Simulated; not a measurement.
# The complex In_Sr-N_O in SrO (Fm-3m) at charge +1, part 2 of 2

How does the lattice of SrO (Fm-3m) respond to In_Sr-N_O at charge +1, and which states lie at the filling edge? The model is a cell of 54 host atoms with 1 Sr and 1 O taken out and 1 In and 1 N put in.

Plane-wave PAW DFT, r2SCAN; relaxation and single points of a defect supercell at fixed charge in a uniform background.

So far: Set-up; Relaxation, r2SCAN.

## (2) Relaxation, r2SCAN (continued)

Level of this step: plane-wave PAW DFT, r2SCAN; relaxation of all atoms of a defect supercell at fixed charge in a uniform background; PAW set soft_1.

The steps of the relaxation:

| step | energy less that of the first step (eV) | largest force component (eV/Å) |
| --- | --- | --- |
| 1 | 0.0000 | 1.4467 |
| 2 | -0.7447 | 0.8484 |
| 3 | -1.2091 | 0.3250 |
| 4 | -1.2261 | 0.3590 |
| 5 | -1.2442 | 0.0837 |
| 6 | -1.2470 | 0.0416 |
| 7 | -1.2481 | 0.0061 |

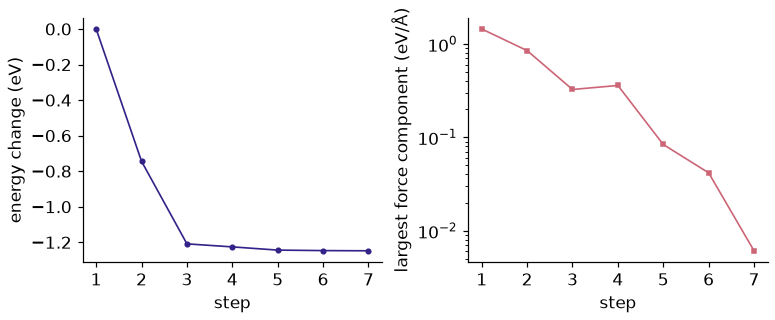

Energy and largest force along the relaxation.

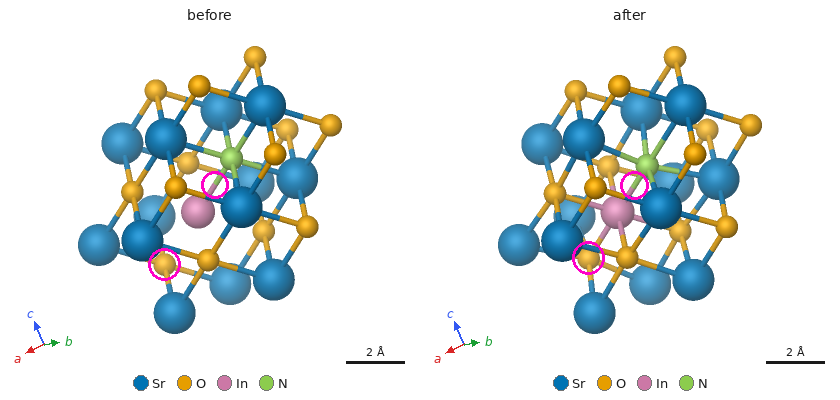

Before and after: the atoms that start within 5 Å of the centre. O46, which moves most, is ringed if it is among them. A ring with no atom in it marks the empty centre.

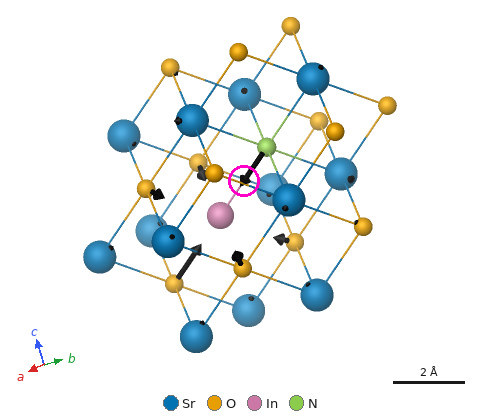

Displacements in the relaxation from the typed sites near the centre, exaggerated, the mean shift taken out; the longest in the cell stands for 0.33 Å. A ring marks the centre wherever it is empty.

The atoms that moved most (Å, from the sites as typed, ahead of the random displacement, the mean shift of all atoms taken out):

| atom | dx | dy | dz | length |
| --- | --- | --- | --- | --- |
| O46 | 0.332 | 0.000 | -0.001 | 0.332 |
| N36 | -0.324 | 0.000 | 0.002 | 0.324 |
| O52 | -0.002 | -0.002 | -0.172 | 0.172 |
| O30 | -0.004 | 0.002 | 0.171 | 0.171 |
| O48 | -0.016 | -0.129 | -0.002 | 0.130 |
| O34 | -0.016 | 0.128 | 0.001 | 0.129 |
| Sr29 | -0.014 | 0.057 | 0.014 | 0.061 |
| Sr15 | -0.014 | -0.057 | -0.014 | 0.060 |

The largest force component ends at 0.0061 eV/Å, within the tolerance of 0.02 eV/Å. The energy fell by 1.25 eV, counted from the randomly displaced start.

The atoms nearest to the centre after the run:

| atom | distance (Å) |
| --- | --- |
| N36 | 0.969 |
| In27 | 1.294 |
| O52 | 2.730 |
| O30 | 2.735 |
| O48 | 2.774 |
| O34 | 2.778 |
| Sr33 | 2.910 |
| Sr11 | 2.913 |
| Sr29 | 2.930 |
| Sr15 | 2.933 |

## (3) Single point on the relaxed structure

Defect states can disperse in a cell of this size, so the energy is taken again at a 2×2×2 shifted mesh, on the relaxed structure. This run also reports how far each state near the gap is spread, and the spin density at the nuclei.

The sampling is now a 2×2×2 shifted mesh.

File qp1_M1.point/input.yaml:

```yaml
crystal:
  checkpoint: "../qp1_M1.relax.run"
  host: checkpoint
total_charge: 1
basis:
  ecutwfc: 500
  xc_grid: 2
hamiltonian:
  xc: r2scan
  pseudopotentials: { kind: paw, paw: { folder: soft_1 } }
kpoints:
  mp_grid: { grid: [2, 2, 2], shift: [0.5, 0.5, 0.5] }
magnetization:
  spin_polarized: true
  initial_magnetization: 1
  spin_locking: { lock_magnetization: hard }
scf:
  occupations: { method: fermi_dirac, width: 0.01 }
  max_iter: 100
output:
  forces: true
  eigenvalues: true
  charged_corrections:
    epsilon: 3.86
    static_epsilon: 21.43
    defect_position: [0.416667, 0.583333, 0.583333]
  eigenstates: { localisation: true }
  populations: true
  efg: {}
  band_densities: [{ bands: [v1, v1] }, { bands: [c1, c1] }]
  write_density: true
  write_potential: true
  volumetric_format: npy
  elf: true
checkpoint:
  read: "../qp1_M1.relax.run"
  write: "../qp1_M1.point.run"
  compress: false
  write_wavefunctions: false
  write_every: 100000
```

Command:

```console
$ dft run input.yaml --threads 4 --pin off --max-ram 15073MiB --backend cpu --events-out ev --progress --plain --runs-dir out
```

Numbers of over 12 decimals in the logs are rounded to 6 here.

The log of the run:

```text
[...]
crystal.checkpoint: the structure is that of <dir>, a `relax` run, at its step 7: its result, under r2scan at a charge of 1 e; 54 atoms read, 0 with a starting moment; crystal.structure_sha256 for this input is
Sr, In: output.efg is read without spin–orbit coupling, which moves field gradients at and beside such atoms by some per cent and up to a factor of two; PAW files take it under magnetization.noncollinear and magnetization.spin_orbit
[...]
Crystal: 54 atoms, lattice volume = 927.516 Å³
Basis set: ecut = 500 eV, 23505 PW (Γ), exchange–correlation on 160×160×160 points (8 copies of the dense FFT grid, shifted against one another)
Bands: 271, of which v1, the nominal top of the filled ones, is band 217 counted from 1 (216 counted from 0)
Symmetry: 1 space group operations
[...]
k-points: 4 of 8 (time reversal used)
[...]
Stability of the state it starts from, as read at its close in the collinear treatment: not read, because the mixer in use, unlike msr1, does not test its closes by its own steps (another_mixer); its run was given moments
Starting moments: Σ|m| = 1 μB on 54 of 54 sites; this step starts from the density that it was given
[...]
SCF iter   1: F=—  HF=-113307.526528 eV  |F-HF|=—  |Δ(HF+E_count)|=         —  Δρ=2.80e-4 (↑2.80e-4 ↓2.71e-4)  dr2=2.85e-3  dr2_τ=3.70e-5  dr2_m=2.91e-5  M=1.000 μB ∫|m|=1.146 μB  β_m=1.20  ethr=3.16e-7  ⟨swp⟩=11.9  Hψ=21594  notcnv=0  defer=47
eigensolver tolerance schedule calibrated: the retry pair's looser diagonalisation under-reported the residual by θ = 0.52 (0.13/decade); [...]
[...]
SCF iter   2: F=—  HF=-113307.526006 eV  |F-HF|=—  |Δ(HF+E_count)|=   5.22e-4  Δρ=1.38e-4 (↑1.19e-4 ↓1.38e-4)  dr2=5.16e-4  dr2_τ=9.86e-6  dr2_m=7.19e-6  M=1.000 μB ∫|m|=1.145 μB  β_m=1.20  ethr=3.16e-7  ⟨swp⟩=2.6  Hψ=3236  notcnv=0  defer=19  κ⁻¹=1.0e0(r=1)
[...]
SCF iter  14: F=-113307.528081 eV  HF=-113307.528081 eV  |F-HF|=1.50e-9  |Δ(HF+E_count)|=   3.26e-8  Δρ=6.82e-7 (↑6.60e-7 ↓6.82e-7)  dr2=8.17e-9  dr2_τ=1.54e-10  dr2_m=2.63e-10  M=1.000 μB ∫|m|=1.144 μB  ethr=6.59e-12  ⟨swp⟩=9.0  Hψ=12915  notcnv=0
SCF 1 converged in 14 iterations: F = -113307.528081 eV  dr2 = 8.17e-9
[...]
this state was not tested for a lower state beside it, because the mixer in use, unlike msr1, does not test its closes by its own steps (another_mixer; see scf.mixing.algorithm and scf.lower_state_search)
SCF converged after 14 iterations
Magnetization: 1.0000 μB (217.0000 up, 216.0000 down)
Absolute magnetization: 1.1441 μB (∫|ρ↑−ρ↓|, with the PAW one-centre terms)
[...]
Per-site moments (μB) at R_I (Å): [(3.13506032250029e-5, 1.062018), (0.000248252, 1.045337), (-3.630910217584234e-5, 1.063765), [... 51 left out ...]
Free energy (F): -113307.528081 eV
[...]
Internal energy: -113307.528081 eV  (E = F + TS)
E sigma→0 (E₀):  -113307.528081 eV
Fermi energy:    8.565008 (↑ 9.476964, ↓ 8.565008) eV
[...]
--- Forces (eV/Å), atoms counted from 1 ---
  atom   1  Sr    -0.00367435     0.00824075     0.00472226
  atom   2  O      0.00186177    -0.00089882     0.00332061
  [... 8 atoms left out ...]
  atom  11  Sr     0.00601729     0.03062502     0.02421784
  [... 3 atoms left out ...]
  atom  15  Sr    -0.00449570    -0.01572475     0.02638635
  [... 11 atoms left out ...]
  atom  27  In    -0.00590643    -0.00483129     0.00390769
  [... 1 atom left out ...]
  atom  29  Sr    -0.00001792     0.01703386    -0.02712538
  atom  30  O      0.01933562    -0.00542692    -0.00082949
  [... 2 atoms left out ...]
  atom  33  Sr    -0.00019852    -0.03463279    -0.01807677
  atom  34  O     -0.00735236    -0.00817562    -0.00515182
  [... 1 atom left out ...]
  atom  36  N      0.01216825    -0.00136565    -0.00978562
  [... 11 atoms left out ...]
  atom  48  O     -0.01126255     0.00652646     0.00615466
  [... 3 atoms left out ...]
  atom  52  O      0.01369030     0.00742764     0.00286887
  [... 2 atoms left out ...]
  max |Σ_I F_I| component: 2.12e-3 eV/Å
--- PAW observables at the nuclei: V_zz in 10²¹ V/m², potentials from the cell's mean, atoms counted from 1 ---
  [... 20 lines on atoms farther from the defect left out ...]
  atom  11  Sr V_zz =    +5.126712   η = 0.2720   by run symmetry: allowed
            electrostatic potential = -5511.110325 V   contact ρ = 414136.149085 e/Å³   contact ρ_s (e/Å³): all electrons +0.613992, valence +0.564450
  [... 6 lines on atoms farther from the defect left out ...]
  atom  15  Sr V_zz =    +2.800907   η = 0.7459   by run symmetry: allowed
[...]
atom  27  In V_zz =   -12.606927   η = 0.1398   by run symmetry: allowed
[...]
atom  29  Sr V_zz =    +2.800234   η = 0.7504   by run symmetry: allowed
[...]
atom  30  O  V_zz =    +5.504467   η = 0.0241   by run symmetry: allowed
[...]
atom  33  Sr V_zz =    +5.094548   η = 0.2743   by run symmetry: allowed
[...]
atom  34  O  V_zz =    +5.063672   η = 0.0697   by run symmetry: allowed
[...]
atom  36  N  V_zz =   +10.936753   η = 0.7545   by run symmetry: allowed
[...]
atom  48  O  V_zz =    +5.084192   η = 0.0717   by run symmetry: allowed
[...]
atom  52  O  V_zz =    +5.509070   η = 0.0232   by run symmetry: allowed
[...]
--- Charged-cell corrections in eV (Makov–Payne, q = +1.000 e, ε = 3.860 of the electrons, 21.430 with the ions) ---
[...]
E_corr1          = +0.552417  (monopole, q²α_M/2εL)
  F Makov-Payne    = n/a  (the rows are of the electrons' constant alone; dft place-levels tells what screens the charge)
[...]
--- Band table (eV; the first three rows and the last of 8) ---
[...]
[... further k-points left out ...]
--- Löwdin populations: 54 sites ---
  site symbol       q [e]    m [muB]
     0     Sr      8.3316    -0.0001
     1      O      7.3650     0.0002
  [... 8 atoms left out ...]
    10     Sr      8.3121     0.0080
  [... 3 atoms left out ...]
    14     Sr      8.3258    -0.0019
  [... 11 atoms left out ...]
    26     In     12.2406    -0.0263
  [... 1 atom left out ...]
    28     Sr      8.3257    -0.0018
    29      O      7.2213     0.0098
  [... 2 atoms left out ...]
    32     Sr      8.3122     0.0080
    33      O      7.2341    -0.0017
  [... 1 atom left out ...]
    35      N      6.1053     0.9536
  [... 11 atoms left out ...]
    47      O      7.2332    -0.0017
  [... 3 atoms left out ...]
    51      O      7.2213     0.0102
  [... 2 atoms left out ...]
  spilling = 0.017013 (of n_electrons = 433.000000)
--- Band densities, each state counted as filled ---
  window                                       electrons  max residual (eV)  cut levels
  bands: [v1, v1]                    1.000000 + 1.000000             4.5e-4           0
  bands: [c1, c1]                    1.000000 + 1.000000             4.3e-4           0
```

Elapsed: 6.9 min, on 4 threads of Arm Neoverse V2, shared host; peak memory 6.6 GiB; 26 min of CPU time.

Under r2SCAN at a 2×2×2 shifted mesh the largest force component on this structure is 0.03 eV/Å.

States next to the filling edge at the first k-point, on the run's own zero (eigenstates.tsv). The participation number counts the atoms that a state is spread over, of 54; bands count from 0.

| spin | band | energy (eV) | occupation | participation | largest share on | share |
| --- | --- | --- | --- | --- | --- | --- |
| down | 210 | 7.373 | 1.00 | 20.7 | O50 | 0.06 |
| down | 211 | 7.387 | 1.00 | 20.0 | O42 | 0.08 |
| down | 212 | 7.443 | 1.00 | 18.0 | O28 | 0.10 |
| down | 213 | 7.455 | 1.00 | 19.7 | O50 | 0.07 |
| down | 214 | 7.614 | 1.00 | 5.0 | N36 | 0.41 |
| down | 215 | 7.922 | 1.00 | 2.1 | N36 | 0.68 |
| down | 216 | 9.238 | 0.00 | 1.9 | N36 | 0.73 |
| down | 217 | 11.428 | 0.00 | 12.9 | In27 | 0.22 |
| down | 218 | 11.815 | 0.00 | 46.9 | Sr37 | 0.03 |
| down | 219 | 11.834 | 0.00 | 47.1 | Sr37 | 0.03 |
| down | 220 | 11.880 | 0.00 | 47.0 | Sr37 | 0.03 |
| up | 211 | 7.370 | 1.00 | 20.6 | O28 | 0.07 |
| up | 212 | 7.379 | 1.00 | 11.5 | N36 | 0.24 |
| up | 213 | 7.386 | 1.00 | 20.2 | O42 | 0.07 |
| up | 214 | 7.441 | 1.00 | 18.3 | O28 | 0.10 |
| up | 215 | 7.465 | 1.00 | 22.7 | O50 | 0.07 |
| up | 216 | 7.584 | 1.00 | 3.3 | N36 | 0.54 |
| up | 217 | 11.365 | 0.00 | 12.1 | In27 | 0.24 |
| up | 218 | 11.810 | 0.00 | 46.7 | Sr37 | 0.03 |
| up | 219 | 11.829 | 0.00 | 47.1 | Sr37 | 0.03 |
| up | 220 | 11.878 | 0.00 | 47.0 | Sr37 | 0.03 |
| up | 221 | 12.292 | 0.00 | 46.8 | Sr37 | 0.03 |

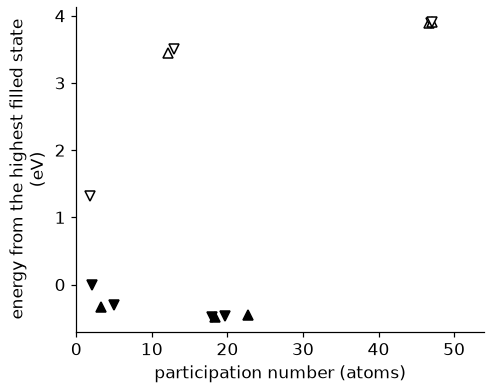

States next to the filling edge at the first k-point: energy against spread. Filled marks are occupied, open marks empty; triangles up and down are the spins.

Under r2SCAN at the first k-point of a 2×2×2 shifted mesh, the highest filled state is spin down, spread over 2 of 54 atoms, and the lowest empty one, 1.32 eV above it, is spin down, spread over 2 of 54 atoms.

Valence electrons by atom (Löwdin), nearest atoms first, with the excess over far atoms of the same element, which can also hold differences between inequivalent host sites (the log counts sites from 0):

| atom | distance from the centre (Å) | electrons | excess |
| --- | --- | --- | --- |
| N36 | 0.97 | 6.105 | - |
| In27 | 1.29 | 12.241 | - |
| O52 | 2.73 | 7.221 | -0.148 |
| O30 | 2.73 | 7.221 | -0.148 |
| O48 | 2.77 | 7.233 | -0.136 |
| O34 | 2.78 | 7.234 | -0.136 |
| Sr33 | 2.91 | 8.312 | -0.017 |
| Sr11 | 2.91 | 8.312 | -0.017 |

The largest moments in the atoms' spheres: N36 0.73, Sr33 0.02, Sr11 0.02, O40 0.01, O8 0.01, O52 0.01 μB.

Contact couplings A = (2/3) μ0 ge μB gN μN ρs / (2S h), for each element's most abundant magnetic isotope:

| atom | isotope | distance from the centre (Å) | contact spin density (e/Å³) | A (MHz) |
| --- | --- | --- | --- | --- |
| In27 | 115In | 1.29 | -2.06 | -300.5 |
| N36 | 14N | 0.97 | 0.613 | 29.4 |
| Sr33 | 87Sr | 2.91 | 0.619 | -17.8 |
| Sr11 | 87Sr | 2.91 | 0.614 | -17.7 |
| O40 | 17O | 5.32 | 0.0352 | -3.2 |
| O8 | 17O | 5.32 | 0.0351 | -3.2 |
| Sr15 | 87Sr | 2.93 | -0.106 | 3.0 |
| Sr29 | 87Sr | 2.93 | -0.104 | 3.0 |
| Sr17 | 87Sr | 3.91 | -0.101 | 2.9 |
| O48 | 17O | 2.77 | -0.0254 | 2.3 |

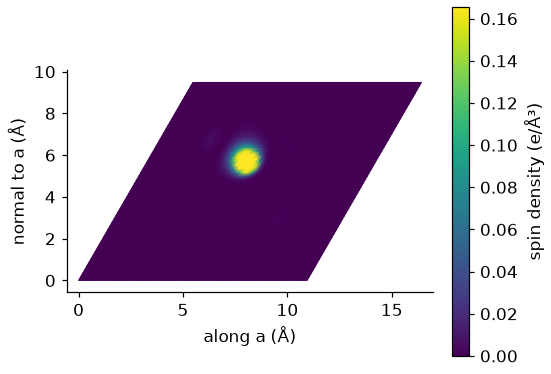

Spin density in the ac plane at fractional y = 0.583, through the centre.

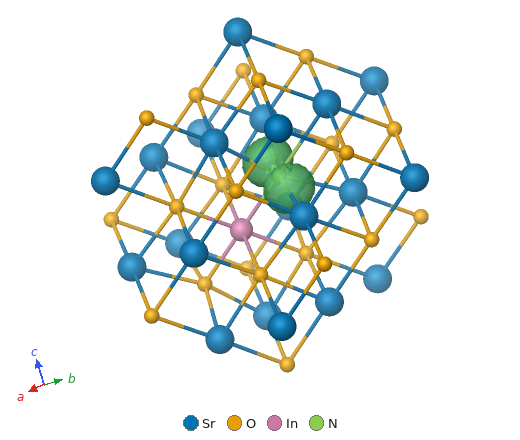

Surface of spin density = 0.043 e/Å³, which holds about 70 % of the integral of its size. Atoms within 5.5 Å of the centre are drawn.

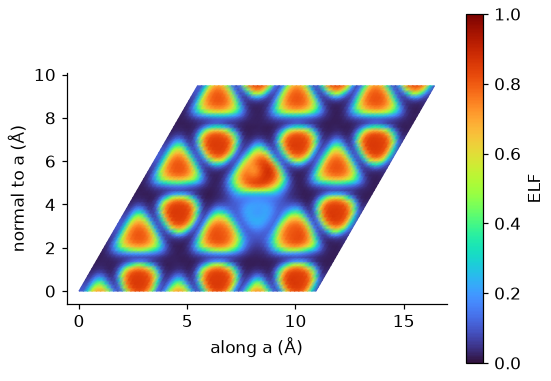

ELF in the ac plane at fractional y = 0.583, through the centre. It is the smooth field of the valence electrons, not physical close to the nuclei.

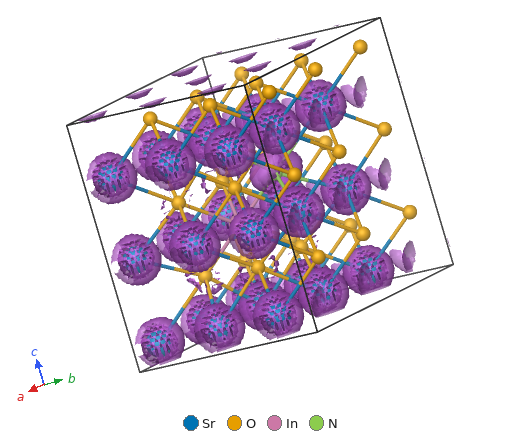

Surface of ELF = 0.83.

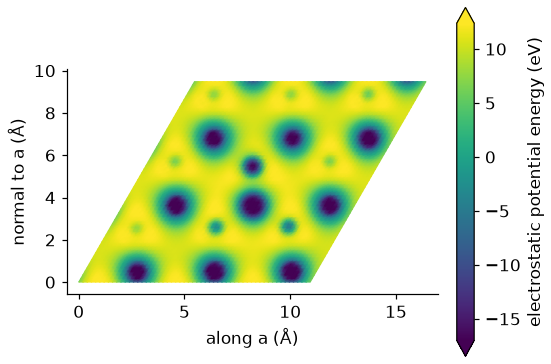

Electrostatic potential energy in the ac plane at fractional y = 0.583, through the centre. With pseudopotentials it is smooth inside the atoms' cores, unlike the true potential.

From the caveats of place-levels on the r2SCAN run of this state at a 2×2×2 shifted mesh, each cut to its opening words:

- charge +1 (1 μB): its alignment with the host at atomic sites is doubtful: the cell is too small to show whether the defect's potential has decayed: take a larger one
- charge +1 (1 μB): the far atoms show a dipole or second moment of the defect's charge, for which the correction takes or leaves out 0.268 eV: further moments aren't read, and [...]
- charge +1 (1 μB): flagged: stability check not made

## (4) Summary of results

* charge: +1
* total moment: 1.00 μB, locked in the input
* energy gained in the first finished relaxation of this state as set up: 1.25 eV, from the randomly displaced start
* largest displacement from the ideal sites: 0.33 Å
* atoms nearest to the centre: N 0.97, In 1.29, O 2.73, O 2.73, O 2.77, O 2.78 Å
* correction by place-levels, image charge and alignment (r2SCAN): 0.06 eV
* highest filled state at the first k-point: spin down, spread over 2 of 54 atoms
* lowest empty state at the first k-point: 1.32 eV above it, spin down, spread over 2 of 54 atoms
* largest moment in an atom's sphere: 0.73 μB on N36
* largest contact hyperfine coupling: -300 MHz (115In, In27)

In words: At charge +1 the cell relaxes by 1.25 eV from its start (a figure that depends in part on that start) in its first finished relaxation; after the last one (r2SCAN) atoms stand up to 0.33 Å from the ideal sites; at the first k-point the highest filled state is spread over 2 of 54 atoms and the lowest empty one lies 1.32 eV above it. place-levels (r2SCAN) holds charge +1 at 1 μB, and puts (+1/0) at 1.18 eV above the valence top, with a gap of 3.80 eV. The energy fell by 1.248 eV from the randomly displaced start; against the sites as typed, O46 ends farthest off, by 0.33 Å, once the mean shift is taken out. Against a neutral run at the same places, place-levels reads the difference in charge as narrow (0.99 Å where it is widest against the cell, wide from 1.55 Å); the carrier so read can be that of either run. What this leaves open: r2SCAN makes the gap too small and tends to spread out bound carriers; spin–orbit coupling, which can matter with heavy atoms, is left out.

[Logs are printed without paths, hosts, clocks, repeated set-up lines and the standing remarks that a program may print on its own settings, such as how far it seeks lower states.]

[Hosts, paths, dates, database ids (printed as entryN), source tags and the programs' standing remarks are cut or masked in the printed files.]

[A defect's name tells the site on which it was built; relaxed atoms can leave that site.]

[For some hosts the program warned that the k-mesh of the response run may be too coarse for force constants and the static dielectric constant; such warnings are not shown here.]
